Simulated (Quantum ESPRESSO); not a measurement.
**BaO (Fm-3m): phonons against volume**

Wanted: mode Grüneisen parameters of BaO and a free-energy fit over volumes.

Method: DFT PBE, scalar-relativistic, plane waves, GBRV ultrasoft pseudopotentials, in Quantum ESPRESSO 7.5.

The database entry behind the starting cell differs from later determinations by our own check (about 0.7 % short), so it need not match the best structure at ambient conditions.

### Step 1. The starting structure

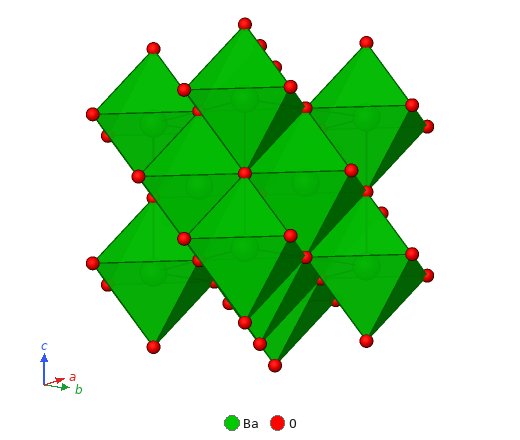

The starting structure, seen from a free direction (barium green, oxygen red). This picture shows the conventional cell, with its axes. Some periodic images of atoms are drawn too.

### Step 2. Probe on a coarse mesh

A cheap single point shows whether the cell is a metal or an insulator and how far it is from rest; that sets the k-mesh and the occupations of what follows.

File probe.in:

```
&control
   calculation = 'scf'
   prefix = 'x'
   outdir = './tmp'
   pseudo_dir = './pseudo'
   tprnfor = .true.
   tstress = .true.
   verbosity = 'high'
/
&system
   ibrav = 0
   nat = 2
   ntyp = 2
   ecutwfc = 45.0
   ecutrho = 270.0
   occupations = 'smearing'
   smearing = 'gaussian'
   degauss = 0.01
/
&electrons
   conv_thr = 1.0d-07
   mixing_beta = 0.7
   electron_maxstep = 100
/
ATOMIC_SPECIES
 Ba    137.3270  Ba.upf
 O      15.9990  O.upf
CELL_PARAMETERS angstrom
     0.000000000    2.750000000    2.750000000
     2.750000000    0.000000000    2.750000000
     2.750000000    2.750000000    0.000000000
ATOMIC_POSITIONS crystal
 Ba     0.000000000   0.000000000   0.000000000
 O      0.500000000   0.500000000   0.500000000
K_POINTS automatic
 6 6 6 0 0 0
```

On the command line:

```bash
OMP_NUM_THREADS=1 mpirun -n 8 pw.x -nk 8 -in probe.in > probe.out
```

The program printed:

```text
Program PWSCF v.7.5

     This program is part of the open-source Quantum ESPRESSO suite
     for quantum simulation of materials; please cite
         "P. Giannozzi et al., J. Phys.:Condens. Matter 21 395502 (2009);
         "P. Giannozzi et al., J. Phys.:Condens. Matter 29 465901 (2017);
         "P. Giannozzi et al., J. Chem. Phys. 152 154105 (2020);
     in publications or presentations arising from this work. More details at

     Message from routine setup:
     using ibrav=0 with symmetry is DISCOURAGED, use correct ibrav instead

     G-vector sticks info
     --------------------
     sticks:   dense  smooth     PW     G-vecs:    dense   smooth      PW
     Sum        1003     673    211                20875    11575    1989

     Using Slab Decomposition

     bravais-lattice index     =            0
     lattice parameter (alat)  =       7.3493  a.u.
     unit-cell volume          =     280.6885 (a.u.)^3
     number of atoms/cell      =            2
     number of atomic types    =            2
     number of electrons       =        16.00
     number of Kohn-Sham states=           12
     kinetic-energy cutoff     =      45.0000  Ry
     charge density cutoff     =     270.0000  Ry
     scf convergence threshold =      1.0E-07
     mixing beta               =       0.7000
     number of iterations used =            8  plain     mixing
     Exchange-correlation= SLA  PW   PBE  PBE
                           (   1   4   3   4   0   0   0)

     celldm(1)=   7.349310  celldm(2)=   0.000000  celldm(3)=   0.000000
     celldm(4)=   0.000000  celldm(5)=   0.000000  celldm(6)=   0.000000

     crystal axes: (cart. coord. in units of alat)
               a(1) = (   0.000000   0.707107   0.707107 )
               a(2) = (   0.707107   0.000000   0.707107 )
               a(3) = (   0.707107   0.707107   0.000000 )

     reciprocal axes: (cart. coord. in units 2 pi/alat)
               b(1) = ( -0.707107  0.707107  0.707107 )
               b(2) = (  0.707107 -0.707107  0.707107 )
               b(3) = (  0.707107  0.707107 -0.707107 )

     PseudoPot. # 1 for Ba read from file:
     ./pseudo/Ba.upf
     Pseudo is Ultrasoft + core correction, Zval = 10.0
     Using radial grid of  907 points,  7 beta functions with:
                l(1) =   0
                l(2) =   0
                l(3) =   1
                l(4) =   1
                l(5) =   2
                l(6) =   2
                l(7) =   3
     Q(r) pseudized with  6 coefficients,  rinner =    1.700   1.700   1.700
                                                       1.700   1.700   1.700
                                                       1.700

     PseudoPot. # 2 for O  read from file:
     ./pseudo/O.upf
     Pseudo is Ultrasoft + core correction, Zval =  6.0
     Using radial grid of  737 points,  5 beta functions with:
                l(1) =   0
                l(2) =   0
                l(3) =   1
                l(4) =   1
                l(5) =   2
     Q(r) pseudized with  8 coefficients,  rinner =    0.900   0.900   0.900
                                                       0.900   0.900

     atomic species   valence    mass     pseudopotential
     Ba               10.00   137.32700     Ba( 1.00)
     O                 6.00    15.99900     O ( 1.00)

     48 Sym. Ops., with inversion, found

                                    s                        frac. trans.

      isym =  1     identity

 cryst.   s( 1) = (     1          0          0      )
                  (     0          1          0      )
                  (     0          0          1      )

 cart.    s( 1) = (  1.0000000 -0.0000000  0.0000000 )
                  ( -0.0000000  1.0000000  0.0000000 )
                  ( -0.0000000  0.0000000  1.0000000 )

      isym =  2     180 deg rotation - cart. axis [0,0,1]

 cryst.   s( 2) = (     0          1         -1      )
                  (     1          0         -1      )
                  (     0          0         -1      )

 cart.    s( 2) = ( -1.0000000  0.0000000  0.0000000 )
                  (  0.0000000 -1.0000000  0.0000000 )
                  (  0.0000000 -0.0000000  1.0000000 )

      isym =  3     180 deg rotation - cart. axis [0,1,0]

 cryst.   s( 3) = (     0         -1          1      )
                  (     0         -1          0      )
                  (     1         -1          0      )

 cart.    s( 3) = ( -1.0000000 -0.0000000 -0.0000000 )
                  (  0.0000000  1.0000000 -0.0000000 )
                  (  0.0000000  0.0000000 -1.0000000 )

      isym =  4     180 deg rotation - cart. axis [1,0,0]

 cryst.   s( 4) = (    -1          0          0      )
                  (    -1          0          1      )
                  (    -1          1          0      )

 cart.    s( 4) = (  1.0000000  0.0000000 -0.0000000 )
                  ( -0.0000000 -1.0000000 -0.0000000 )
                  ( -0.0000000 -0.0000000 -1.0000000 )

      isym =  5     180 deg rotation - cart. axis [1,1,0]

 cryst.   s( 5) = (    -1          0          1      )
[...]
cart.    s( 5) = ( -0.0000000  1.0000000 -0.0000000 )
[...]
isym =  6     180 deg rotation - cart. axis [1,-1,0]

 cryst.   s( 6) = (     0         -1          0      )
[...]
cart.    s( 6) = (  0.0000000 -1.0000000 -0.0000000 )
[...]
isym =  7      90 deg rotation - cart. axis [0,0,-1]

 cryst.   s( 7) = (     0          1          0      )
[...]
cart.    s( 7) = (  0.0000000  1.0000000  0.0000000 )
[...]
isym =  8      90 deg rotation - cart. axis [0,0,1]

 cryst.   s( 8) = (     1          0         -1      )
[...]
cart.    s( 8) = ( -0.0000000 -1.0000000  0.0000000 )
[...]
isym =  9     180 deg rotation - cart. axis [1,0,1]

 cryst.   s( 9) = (    -1          1          0      )
[...]
cart.    s( 9) = (  0.0000000  0.0000000  1.0000000 )
[...]
isym = 10     180 deg rotation - cart. axis [-1,0,1]

 cryst.   s(10) = (     0          0         -1      )
[...]
cart.    s(10) = ( -0.0000000  0.0000000 -1.0000000 )
[...]
isym = 11      90 deg rotation - cart. axis [0,1,0]

 cryst.   s(11) = (     0          0          1      )
[...]
cart.    s(11) = ( -0.0000000 -0.0000000  1.0000000 )
[...]
isym = 12      90 deg rotation - cart. axis [0,-1,0]

 cryst.   s(12) = (     1         -1          0      )
[...]
occupation numbers
     1.0000   1.0000   1.0000   1.0000   1.0000   1.0000   1.0000   1.0000
     0.0000   0.0000   0.0000   0.0000

          k = 0.2357 0.0000-0.0000 (  1431 PWs)   bands (ev):

   -16.7511  -6.2643  -1.4796  -1.4796  -1.3142   7.6136   8.4969   8.4969
    12.6185  13.6889  14.7527  14.7527

     occupation numbers
     1.0000   1.0000   1.0000   1.0000   1.0000   1.0000   1.0000   1.0000
     0.0000   0.0000   0.0000   0.0000

          k = 0.3536 0.1179-0.1179 (  1426 PWs)   bands (ev):

   -16.6359  -6.4921  -1.6170  -1.5898  -1.5657   7.4645   8.1138   8.2295
    12.4942  14.8042  15.8792  15.9048

     occupation numbers
     1.0000   1.0000   1.0000   1.0000   1.0000   1.0000   1.0000   1.0000
     0.0000   0.0000   0.0000   0.0000

          k =-0.2357-0.4714 0.4714 (  1435 PWs)   bands (ev):

   -16.5390  -6.7095  -1.8666  -1.6278  -1.5735   7.4253   7.7442   7.7806
    13.4606  15.0740  16.5609  17.1723

     occupation numbers
     1.0000   1.0000   1.0000   1.0000   1.0000   1.0000   1.0000   1.0000
     0.0000   0.0000   0.0000   0.0000

          k =-0.1179-0.3536 0.3536 (  1427 PWs)   bands (ev):

   -16.5624  -6.6874  -1.9204  -1.5215  -1.4455   7.2091   7.5028   8.2022
    13.7283  14.9911  15.6319  16.6799

     occupation numbers
     1.0000   1.0000   1.0000   1.0000   1.0000   1.0000   1.0000   1.0000
     0.0000   0.0000   0.0000   0.0000

          k = 0.0000-0.2357 0.2357 (  1416 PWs)   bands (ev):

[...]
occupation numbers
[...]
k = 0.4714 0.0000-0.0000 (  1439 PWs)   bands (ev):

[...]
occupation numbers
[...]
k =-0.1179-0.5893 0.5893 (  1435 PWs)   bands (ev):

[...]
occupation numbers
[...]
k =-0.0000-0.4714 0.4714 (  1430 PWs)   bands (ev):

[...]
occupation numbers
[...]
k =-0.7071 0.0000 0.0000 (  1428 PWs)   bands (ev):

   -16.4828  -6.2619  -2.8909  -1.9379  -1.9379   8.7449   8.7449   8.9813
    10.9497  15.1005  17.4953  18.0380

     occupation numbers
     1.0000   1.0000   1.0000   1.0000   1.0000   1.0000   1.0000   1.0000
     0.0000   0.0000   0.0000   0.0000

          k =-0.2357-0.4714 0.7071 (  1429 PWs)   bands (ev):

   -16.5440  -6.5494  -2.0334  -1.9939  -1.4677   7.6560   7.8997   8.5838
    12.5749  15.1050  16.2301  16.6396

     occupation numbers
     1.0000   1.0000   1.0000   1.0000   1.0000   1.0000   1.0000   1.0000
     0.0000   0.0000   0.0000   0.0000

          k =-0.1179-0.3536 0.5893 (  1430 PWs)   bands (ev):

   -16.4970  -6.5740  -2.2215  -2.2133  -1.4089   7.4619   8.3819   8.3980
    13.6825  13.8966  16.4906  17.2971

     occupation numbers
     1.0000   1.0000   1.0000   1.0000   1.0000   1.0000   1.0000   1.0000
     0.0000   0.0000   0.0000   0.0000

          k =-0.7071 0.2357 0.0000 (  1430 PWs)   bands (ev):

   -16.4782  -6.4210  -2.6760  -2.2023  -1.5269   7.8306   8.6985   8.8522
    12.2164  15.0498  15.8007  18.3332

     occupation numbers
     1.0000   1.0000   1.0000   1.0000   1.0000   1.0000   1.0000   1.0000
     0.0000   0.0000   0.0000   0.0000

     the Fermi energy is    10.2200 ev

!    total energy              =    -102.79856298 Ry
     estimated scf accuracy    <       0.00000007 Ry
     smearing contrib. (-TS)   =      -0.00000000 Ry
     internal energy E=F+TS    =    -102.79856298 Ry

     The total energy is F=E-TS. E is the sum of the following terms:
     one-electron contribution =      -9.49630607 Ry
     hartree contribution      =      14.47408427 Ry
     xc contribution           =     -35.20120802 Ry
     ewald contribution        =     -72.57513317 Ry

     convergence has been achieved in  20 iterations

     negative rho (up, down):  8.561E-02 0.000E+00

     Forces acting on atoms (cartesian axes, Ry/au):

     atom    1 type  1   force =     0.00000000   -0.00000000   -0.00000000
     atom    2 type  2   force =     0.00000000    0.00000000    0.00000000
     The non-local contrib.  to forces
     atom    1 type  1   force =     0.00000000   -0.00000000    0.00000000
     atom    2 type  2   force =    -0.00000000   -0.00000000   -0.00000000
     The ionic contribution  to forces
     atom    1 type  1   force =    -0.00000000   -0.00000000   -0.00000000
     atom    2 type  2   force =    -0.00000000    0.00000000   -0.00000000
     The local contribution  to forces
     atom    1 type  1   force =    -0.00000000   -0.00000000   -0.00000000
     atom    2 type  2   force =     0.00000000    0.00000000    0.00000000
     The core correction contribution to forces
     atom    1 type  1   force =     0.00000000    0.00000000   -0.00000000
     atom    2 type  2   force =     0.00000000    0.00000000    0.00000000
     The Hubbard contrib.    to forces
     atom    1 type  1   force =     0.00000000    0.00000000    0.00000000
     atom    2 type  2   force =     0.00000000    0.00000000    0.00000000
     The SCF correction term to forces
     atom    1 type  1   force =     0.00000000   -0.00000000   -0.00000000
     atom    2 type  2   force =     0.00000000    0.00000000    0.00000000

     Total force =     0.000000     Total SCF correction =     0.000000

     Computing stress (Cartesian axis) and pressure

     negative rho (up, down):  8.561E-02 0.000E+00
          total   stress  (Ry/bohr**3)                   (kbar)     P=       39.16
   0.00026618  -0.00000000  -0.00000000           39.16       -0.00       -0.00
  -0.00000000   0.00026618  -0.00000000           -0.00       39.16       -0.00
  -0.00000000  -0.00000000   0.00026618           -0.00       -0.00       39.16

     kinetic stress (kbar)   9966.42      0.00      0.00
                                0.00   9966.42     -0.00
                               -0.00      0.00   9966.42

     local   stress (kbar)   2535.68      0.00      0.00
                                0.00   2535.68      0.00
                                0.00      0.00   2535.68

     nonloc. stress (kbar)   1077.81     -0.00     -0.00
                               -0.00   1077.81     -0.00
                               -0.00     -0.00   1077.81

     hartree stress (kbar)   2528.56      0.00      0.00
                                0.00   2528.56      0.00
                                0.00      0.00   2528.56

     exc-cor stress (kbar)   7716.73     -0.00      0.00
                               -0.00   7716.73      0.00
                                0.00      0.00   7716.73

     corecor stress (kbar) -11107.50     -0.00     -0.00
                               -0.00 -11107.50     -0.00
                               -0.00     -0.00 -11107.50

     ewald   stress (kbar) -12678.55     -0.00      0.00
                               -0.00 -12678.55      0.00
                                0.00      0.00 -12678.55

     hubbard stress (kbar)      0.00      0.00      0.00
                                0.00      0.00      0.00
[...]
DFT-D   stress (kbar)      0.00      0.00      0.00
[...]
XDM     stress (kbar)      0.00      0.00      0.00
[...]
dft-nl  stress (kbar)      0.00      0.00      0.00
                                0.00      0.00      0.00
                                0.00      0.00      0.00

     TS-vdW  stress (kbar)      0.00      0.00      0.00
                                0.00      0.00      0.00
                                0.00      0.00      0.00

     MDB     stress (kbar)      0.00      0.00      0.00
                                0.00      0.00      0.00
                                0.00      0.00      0.00

     3D-RISM stress (kbar)      0.00      0.00      0.00
                                0.00      0.00      0.00
                                0.00      0.00      0.00

     Writing all to output data dir ./tmp/x.save/ :
     XML data file, charge density, pseudopotentials, collected wavefunctions

   JOB DONE.
```

It took 3.3 s on 8 MPI ranks of Arm Neoverse V1, shared host; 26 s of CPU time.

Numbers from this step:

```yaml
volume_per_atom: 20.80 Å³
pressure: 3.916 GPa
gap_on_the_k_mesh: 1.968 eV
```

The start is under 3.9 GPa at this level and looks like an insulator or semiconductor on this mesh.

(Part 1 of 8 ends here.)

[Logs are printed without paths, hosts, clocks, repeated set-up lines and the standing remarks that a program may print on its own settings, such as how far it seeks lower states.]

[Hosts, paths, dates, database ids (printed as entryN), source tags and the programs' standing remarks are cut or masked in the printed files.]

[A step with changed settings may run another functional than the one named; its input shows which.]

[Of the runs on displaced cells, only some may be shown.]
